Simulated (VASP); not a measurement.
**A vacancy on the Ni site in a supercell of NiGe**

How easily does a vacancy on the Ni site form in NiGe? The host is relaxed first, then a supercell is run with and without the defect. The start is a cell from a database of measured crystal structures.

Method: r2SCAN, spin-polarised from a ferromagnetic start; plane waves and PAW (Ge, Ni), in the first sound run; inputs show where later runs differ, in VASP 6.6.1.

### 1. The host crystal

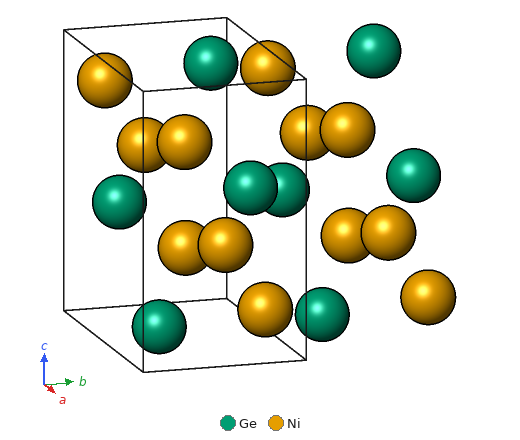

The cell as given, slightly off an axis (germanium teal, nickel orange). 1×2×1 cells are drawn. Some periodic images of atoms are drawn too.

### 2. Relaxing the host crystal

First cell and atoms are relaxed at a raised cutoff, so that later runs start from this functional's own cell.

INCAR reads:

```
SYSTEM = NiGe
PREC = Accurate
ENCUT = 360
EDIFF = 1E-06
NELM = 120
ISMEAR = 0
SIGMA = 0.05
LREAL = .FALSE.
ALGO = Normal
METAGGA = R2SCAN
LASPH = .TRUE.
NBANDS = 43
ISPIN = 2
MAGMOM = 0 0 0 0 1 1 1 1
LMAXMIX = 4
LORBIT = 11
LWAVE = .FALSE.
LCHARG = .FALSE.
KPAR = 4
IBRION = 2
NSW = 40
ISIF = 3
EDIFFG = -0.02
POTIM = 0.4
```

POSCAR reads:

```
NiGe
1.0
    5.3810000000      0.0000000000      0.0000000000
    0.0000000000      3.4280000000      0.0000000000
    0.0000000000      0.0000000000      5.8110000000
Ge Ni
4 4
Direct
    0.3120000000      0.7500000000      0.9170000000
    0.6880000000      0.2500000000      0.0830000000
    0.1880000000      0.2500000000      0.4170000000
    0.8120000000      0.7500000000      0.5830000000
    0.4950000000      0.7500000000      0.3100000000
    0.5050000000      0.2500000000      0.6900000000
    0.0050000000      0.2500000000      0.8100000000
    0.9950000000      0.7500000000      0.1900000000
```

KPOINTS reads:

```
Automatic mesh
0
Gamma
4 6 4
0 0 0
```

Potentials, in the order of the species: Ge and Ni (PBE family, release 64).

The run is started by

```console
$ mpirun -np 4 vasp_std
```

Output:

```text
[banner, memory and clock lines left out]
running    4 mpi-ranks, on    1 nodes
 distrk:  each k-point on    1 cores,    4 groups
 distr:  one band on    1 cores,    1 groups

 POSCAR found type information on POSCAR GeNi
 POSCAR found :  2 types and       8 ions
|                                                                             |
|               ----> ADVICE to this user running VASP <----                  |
|                                                                             |
|     You enforced a specific xc type in the INCAR file but a different       |
|     [... a line on the potential file left out ...]
|     I HOPE YOU KNOW WHAT YOU ARE DOING!                                     |
|                                                                             |

 LDA part: xc-table for (None), standard interpolation
 POSCAR, INCAR and KPOINTS ok, starting setup
 FFT: planning ... GRIDC
 FFT: planning ... GRID_SOFT
 FFT: planning ... GRID
 WAVECAR not read
 entering main loop
       N       E                     dE             d eps       ncg     rms          rms(c)
DAV:   1     0.267574798891E+03    0.26757E+03   -0.19292E+04  6192   0.117E+03
DAV:   2    -0.872760643973E+02   -0.35485E+03   -0.33507E+03  6215   0.291E+02
DAV:   3    -0.114988037270E+03   -0.27712E+02   -0.26597E+02  7149   0.968E+01
DAV:   4    -0.115574507935E+03   -0.58647E+00   -0.58372E+00  7279   0.139E+01
DAV:   5    -0.115584744845E+03   -0.10237E-01   -0.10235E-01  8626   0.152E+00    0.235E+01
DAV:   6    -0.118189405839E+03   -0.26047E+01   -0.77190E+01  7065   0.130E+02    0.338E+01
DAV:   7    -0.105200546388E+03    0.12989E+02   -0.25047E+01  7299   0.772E+01    0.565E+00
DAV:   8    -0.105456765301E+03   -0.25622E+00   -0.31801E+00  8218   0.169E+01    0.335E+00
DAV:   9    -0.105444934968E+03    0.11830E-01   -0.29520E-01  7594   0.486E+00    0.139E+00
DAV:  10    -0.105445840866E+03   -0.90590E-03   -0.27350E-02  8335   0.193E+00    0.557E-01
DAV:  11    -0.105447640228E+03   -0.17994E-02   -0.99561E-03  8655   0.997E-01    0.202E-01
DAV:  12    -0.105448292818E+03   -0.65259E-03   -0.24687E-03  7546   0.577E-01    0.859E-02
DAV:  13    -0.105448349380E+03   -0.56562E-04   -0.23544E-04  7314   0.145E-01    0.418E-02
DAV:  14    -0.105448346465E+03    0.29152E-05   -0.28481E-05  7023   0.391E-02    0.151E-02
DAV:  15    -0.105448344079E+03    0.23862E-05   -0.37117E-06  5875   0.140E-02    0.514E-03
DAV:  16    -0.105448343996E+03    0.83329E-07   -0.10316E-06  3603   0.977E-03
   1 F= -.10544834E+03 E0= -.10544734E+03  d E =-.105448E+03  mag=     0.0000
 curvature:   0.00 expect dE= 0.000E+00 dE for cont linesearch  0.000E+00
 trial: gam= 0.00000 g(F)=  0.265E-02 g(S)=  0.259E-01 ort = 0.000E+00 (trialstep = 0.100E+01)
 search vector abs. value=  0.286E-01
 bond charge predicted
       N       E                     dE             d eps       ncg     rms          rms(c)
DAV:   1    -0.105813232562E+03   -0.36489E+00   -0.29806E+00  7005   0.201E+01    0.557E+00
DAV:   2    -0.106238498905E+03   -0.42527E+00   -0.41858E+00  7095   0.315E+01    0.717E+00
DAV:   3    -0.105446365456E+03    0.79213E+00   -0.17600E+00  7043   0.208E+01    0.752E-01
DAV:   4    -0.105460354963E+03   -0.13990E-01   -0.65270E-02  6377   0.110E+00    0.512E-01
DAV:   5    -0.105457718987E+03    0.26360E-02   -0.47988E-03  7988   0.954E-01    0.924E-02
DAV:   6    -0.105457813946E+03   -0.94960E-04   -0.74045E-04  6628   0.149E-01    0.376E-02
DAV:   7    -0.105457812343E+03    0.16034E-05   -0.35800E-05  8218   0.424E-02    0.139E-02
DAV:   8    -0.105457805505E+03    0.68383E-05   -0.27759E-06  5281   0.119E-02    0.316E-03
DAV:   9    -0.105457804793E+03    0.71167E-06   -0.54074E-07  3543   0.441E-03
   2 F= -.10545780E+03 E0= -.10545689E+03  d E =-.946080E-02  mag=     0.0000
[... from here on, the cycles between the ionic steps are left out ...]
   3 F= -.10545906E+03 E0= -.10545812E+03  d E =-.107171E-01  mag=    -0.0000
   4 F= -.10546153E+03 E0= -.10546078E+03  d E =-.246739E-02  mag=     0.0000
   5 F= -.10546194E+03 E0= -.10546187E+03  d E =-.288117E-02  mag=    -0.0000
   6 F= -.10546322E+03 E0= -.10546294E+03  d E =-.415814E-02  mag=    -0.0000
   7 F= -.10546323E+03 E0= -.10546298E+03  d E =-.416527E-02  mag=    -0.0000
   8 F= -.10546397E+03 E0= -.10546379E+03  d E =-.743847E-03  mag=     0.0000
   9 F= -.10546431E+03 E0= -.10546421E+03  d E =-.108850E-02  mag=    -0.0000
  10 F= -.10546435E+03 E0= -.10546423E+03  d E =-.112409E-02  mag=    -0.0000
 curvature:  -1.85 expect dE=-0.427E-03 dE for cont linesearch -0.411E-08
 trial: gam= 0.20161 g(F)=  0.217E-03 g(S)=  0.142E-04 ort =-0.145E-05 (trialstep = 0.161E+01)
 search vector abs. value=  0.268E-03
 bond charge predicted
       N       E                     dE             d eps       ncg     rms          rms(c)
DAV:   1    -0.105464545628E+03   -0.19548E-03   -0.50850E-02  6396   0.980E-01    0.681E-02
DAV:   2    -0.105464666996E+03   -0.12137E-03   -0.92240E-04  8090   0.284E-01    0.579E-02
DAV:   3    -0.105464632868E+03    0.34129E-04   -0.19493E-04  7004   0.195E-01    0.301E-02
DAV:   4    -0.105464625494E+03    0.73742E-05   -0.18459E-05  7402   0.581E-02    0.817E-03
DAV:   5    -0.105464625612E+03   -0.11859E-06   -0.42305E-06  6447   0.136E-02
  11 F= -.10546463E+03 E0= -.10546451E+03  d E =-.275174E-03  mag=     0.0000
 trial-energy change:   -0.000275  1 .order   -0.000270   -0.000372   -0.000168
 step:   2.6690(harm=  2.9421)  dis= 0.00304  next Energy=  -105.464682 (dE=-0.332E-03)
 reached required accuracy - stopping structural energy minimisation
```

Wall time 6.5 min (4 MPI ranks of Intel Xeon 6975P-C (Granite Rapids), shared host); peak memory 1.2 GiB.

Lines that name or quote the potential files are left out of all logs, and their timing lines are given in words.

From OUTCAR (step 2):

```text
ion  position               nearest neighbor table
   1  0.312  0.750  0.917-   8 2.33   6 2.40   6 2.40   7 2.46   7 2.46   5 2.49   2 2.82   2 2.82

  LATTYP: Found a simple orthorhombic cell.
 ALAT       =     3.4280000000
 B/A-ratio  =     1.5697199533
 C/A-ratio  =     1.6951575263

 Subroutine GETGRP returns: Found  8 space group operations
 (whereof  2 operations were pure point group operations)

The static configuration has the point symmetry S_2 .
 The point group associated with its full space group is D_2h.

 Found     36 irreducible k-points:

   k-points           NKPTS =     36   k-points in BZ     NKDIM =     36   number of bands    NBANDS=     43

   dimension x,y,z NGX =    36 NGY =   24 NGZ =   36
   dimension x,y,z NGXF=    72 NGYF=   48 NGZF=   72

   ENCUT  =  360.0 eV  26.46 Ry    5.14 a.u.   8.32  5.30  8.99*2*pi/ulx,y,z

   NELECT =      56.0000    total number of electrons

 k-points in reciprocal lattice and weights: Automatic mesh
   0.00000000  0.00000000  0.00000000       0.010
   0.25000000  0.00000000  0.00000000       0.021
   0.50000000  0.00000000  0.00000000       0.010
   0.00000000  0.16666667  0.00000000       0.021
   0.25000000  0.16666667  0.00000000       0.042
   0.50000000  0.16666667  0.00000000       0.021
   0.00000000  0.33333333  0.00000000       0.021
   0.25000000  0.33333333  0.00000000       0.042
   0.50000000  0.33333333  0.00000000       0.021
[...]
0.25000000  0.50000000  0.50000000       0.021
   0.50000000  0.50000000  0.50000000       0.010

 average (electrostatic) potential at core
       1 -32.7115       2 -32.7115       3 -32.7115       4 -32.7115       5 -89.0663
       6 -89.0663       7 -89.0663       8 -89.0663

 E-fermi :   7.9387

 spin component 1
 k-point     1 :       0.0000    0.0000    0.0000
  band No.  band energies     occupation
    ...
     24       6.0402      1.00000
     25       6.0871      1.00000
     26       6.6848      1.00000
     27       6.8804      1.00000
     28       7.3008      1.00000
     29       8.6014      0.00000
     30       8.6387      0.00000
     31      12.3198      0.00000
     32      12.3822      0.00000
     33      12.8229      0.00000
    ...

 k-point     2 :       0.2500    0.0000    0.0000
  band No.  band energies     occupation
    ...
     23       6.0105      1.00000
     24       6.0618      1.00000
     25       6.1269      1.00000
     26       6.3974      1.00000
     27       7.1569      1.00000
     28       8.1082      0.00000
     29       9.3510      0.00000
     30      10.0804      0.00000
     31      11.5426      0.00000
     32      11.5467      0.00000
    ...

 k-point     3 :       0.5000    0.0000    0.0000
  band No.  band energies     occupation
    ...
     22       5.6603      1.00000
     23       6.1074      1.00000
     24       6.1074      1.00000
     25       6.1456      1.00000
     26       6.1456      1.00000
     27       8.5471      0.00000
     28       8.5471      0.00000
     29       9.7096      0.00000
     30       9.7096      0.00000
     31      11.3808      0.00000
    ...

 k-point     4 :       0.0000    0.1667    0.0000
  band No.  band energies     occupation
    ...
     24       6.1253      1.00000
     25       6.3875      1.00000
     26       6.7026      1.00000
     27       6.7644      1.00000
     28       6.9763      1.00000
     29       8.6284      0.00000
     30       9.0272      0.00000
     31       9.7331      0.00000
     32      10.2371      0.00000
     33      11.3734      0.00000
    ...

 k-point     5 :       0.2500    0.1667    0.0000
  band No.  band energies     occupation
    ...
     24       6.1770      1.00000
     25       6.3819      1.00000
     26       6.5433      1.00000
     27       6.8754      1.00000
     28       7.2678      1.00000
     29       8.9400      0.00000
     30       9.9151      0.00000
     31      10.3434      0.00000
     32      10.5257      0.00000
     33      10.9595      0.00000
    ...

 k-point     6 :       0.5000    0.1667    0.0000
  band No.  band energies     occupation
    ...
     24       6.1174      1.00000
     25       6.3522      1.00000
     26       6.3522      1.00000
     27       7.8281      0.99912
     28       7.8281      0.99912
     29       8.8300      0.00000
     30       8.8300      0.00000
     31      10.9552      0.00000
     32      10.9552      0.00000
     33      11.7932      0.00000
    ...

  Total       -0.0247059      0.0017628      0.0464442     -0.0000000      0.0000000      0.0000000
  in kB       -0.3733354      0.0266384      0.7018275     -0.0000000      0.0000000      0.0000000
  external PRESSURE =       0.1183768 kB  Pullay stress =       0.0000000 kB

  energy-cutoff  :      360.00
  volume of cell :      106.03
      direct lattice vectors                 reciprocal lattice vectors
     5.387314265 -0.000000000  0.000000000     0.185621249  0.000000000  0.000000000
    -0.000000000  3.379011153  0.000000000     0.000000000  0.295944569  0.000000000
     0.000000000  0.000000000  5.824378824     0.000000000  0.000000000  0.171692129

 POSITION                                       TOTAL-FORCE (eV/Angst)
 -----------------------------------------------------------------------------------
      1.66722      2.53426      5.33831         0.008063     -0.000000      0.012784
      3.72010      0.84475      0.48606        -0.008063      0.000000     -0.012784
      1.02644      0.84475      2.42612        -0.008063      0.000000      0.012784
      4.36088      2.53426      3.39825         0.008063     -0.000000     -0.012784
      2.67440      2.53426      1.79896        -0.002498      0.000000     -0.008009
      2.71291      0.84475      4.02542         0.002498     -0.000000      0.008009
      0.01926      0.84475      4.71115         0.002498     -0.000000     -0.008009
      5.36806      2.53426      1.11323        -0.002498      0.000000      0.008009
 -----------------------------------------------------------------------------------
    total drift:                                0.000000      0.000000     -0.000000

  FREE ENERGIE OF THE ION-ELECTRON SYSTEM (eV)
  ---------------------------------------------------
  free  energy   TOTEN  =      -105.4646256121 eV

  energy  without entropy=     -105.4643855671  energy(sigma->0) =     -105.46450559

 reached required accuracy - stopping structural energy minimisation

 total charge
# of ion       s       p       d       tot
------------------------------------------
    1        1.144   1.231   0.123   2.498
    2        1.144   1.231   0.123   2.498
    3        1.144   1.231   0.123   2.498
    4        1.144   1.231   0.123   2.498
    5        0.471   0.562   8.457   9.490
    6        0.471   0.562   8.457   9.490
    7        0.471   0.562   8.457   9.490
    8        0.471   0.562   8.457   9.490
--------------------------------------------------
tot          6.459   7.173  34.317  47.949

 magnetization (x)
# of ion       s       p       d       tot
------------------------------------------
    1        0.000   0.000   0.000   0.000
    2        0.000   0.000   0.000   0.000
    3        0.000   0.000   0.000   0.000
    4        0.000   0.000   0.000   0.000
    5       -0.000  -0.000  -0.000  -0.000
    6       -0.000  -0.000  -0.000  -0.000
    7       -0.000  -0.000  -0.000  -0.000
    8       -0.000  -0.000  -0.000  -0.000
--------------------------------------------------
tot          0.000   0.000  -0.000   0.000

[... 1 further part left out ...]
```

The moments of the start collapse, so the state is non-magnetic; other starts or orders were not tried. The k-mesh is coarse for a metal. The PAW data sets were made with PBE, which is usual practice but a small mismatch for other functionals. The data set Ge keeps the semicore shell frozen, which is cheaper and a little less accurate. The run keeps the 8 symmetry operations of its start, so it cannot find a distortion of lower symmetry.

The steps of the relaxation:

| step | energy less that of the first step (eV) | largest force (eV/Å) | pressure (GPa) | volume (Å³) |
| --- | --- | --- | --- | --- |
| 1 | 0.0000 | 0.1136 | -1.90 | 107.19 |
| 2 | -0.0095 | 0.0631 | 1.09 | 105.23 |
| 3 | -0.0107 | 0.0765 | 0.29 | 105.73 |
| 4 | -0.0132 | 0.0492 | 0.24 | 105.80 |
| 5 | -0.0136 | 0.1018 | -0.06 | 106.03 |
| 6 | -0.0149 | 0.0560 | 0.14 | 105.92 |
| 7 | -0.0149 | 0.0597 | 0.01 | 105.93 |
| 8 | -0.0156 | 0.0398 | 0.02 | 105.98 |
| 9 | -0.0160 | 0.0346 | -0.03 | 106.06 |
| 10 | -0.0160 | 0.0305 | -0.01 | 106.04 |
| 11 | -0.0163 | 0.0151 | 0.01 | 106.03 |

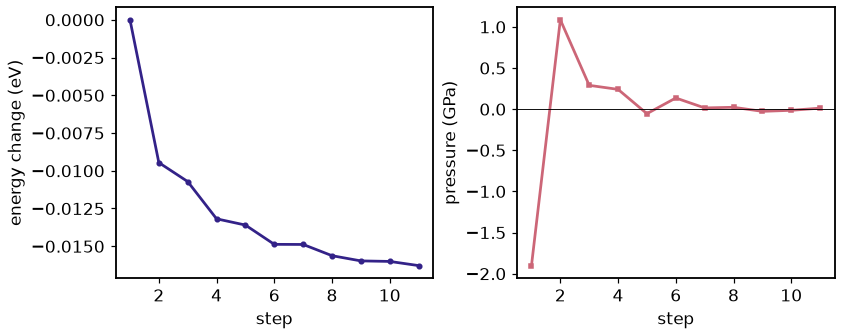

Energy and pressure along the relaxation.

| conventional cell, symmetrised | before | after | change |
| --- | --- | --- | --- |
| a (Å) | 5.381 | 5.387 | +0.1 % |
| b (Å) | 3.428 | 3.379 | -1.4 % |
| c (Å) | 5.811 | 5.824 | +0.2 % |
| volume (Å³/atom) | 13.40 | 13.25 | -1.1 % |

The atoms that moved most (Å, as changes of fractional coordinates times the final cell):

| atom | dx | dy | dz | length |
| --- | --- | --- | --- | --- |
| Ge4 | -0.014 | 0.000 | 0.003 | 0.014 |
| Ge2 | 0.014 | 0.000 | 0.003 | 0.014 |
| Ge3 | 0.014 | 0.000 | -0.003 | 0.014 |
| Ge1 | -0.014 | 0.000 | -0.003 | 0.014 |
| Ni7 | -0.008 | 0.000 | -0.007 | 0.010 |
| Ni6 | -0.008 | 0.000 | 0.007 | 0.010 |
| Ni5 | 0.008 | 0.000 | -0.007 | 0.010 |
| Ni8 | 0.008 | 0.000 | 0.007 | 0.010 |

The relaxed structure:

```xyz
8
Lattice="5.3873 0.0000 0.0000 0.0000 3.3790 0.0000 0.0000 0.0000 5.8244" Properties=species:S:1:pos:R:3 pbc="T T T"
Ge    1.6672    2.5343    5.3383
Ge    3.7201    0.8448    0.4861
Ge    1.0264    0.8448    2.4261
Ge    4.3609    2.5343    3.3983
Ni    2.6744    2.5343    1.7990
Ni    2.7129    0.8448    4.0254
Ni    0.0193    0.8448    4.7111
Ni    5.3681    2.5343    1.1132
```

This step gave:

```
electronic cycles       : 82
electrons               : 56
free energy (TOTEN)     : -105.4646 eV
energy at zero smearing : -105.4645 eV
Fermi energy            : 7.939 eV
metallic                : yes
```

The spin moment in the PAW sphere vanishes on all atoms.

The run ended after 11 ionic steps, 0.016 eV below its first step, once forces and stress met EDIFFG = -0.02.

(Part 1 of 4 ends here.)

[Lines on the potential files, build, host, timing and source positions are cut from VASP's logs without a mark.]

[Logs are printed without paths, hosts, clocks, repeated set-up lines and the standing remarks that a program may print on its own settings, such as how far it seeks lower states.]

[Hosts, paths, dates, database ids (printed as entryN), source tags and the programs' standing remarks are cut or masked in the printed files.]

[Runs that stopped without an error message from VASP are left out.]

[In band tables of VASP the shares of atoms and orbitals are scaled to a sum of 1 inside the atoms' spheres.]
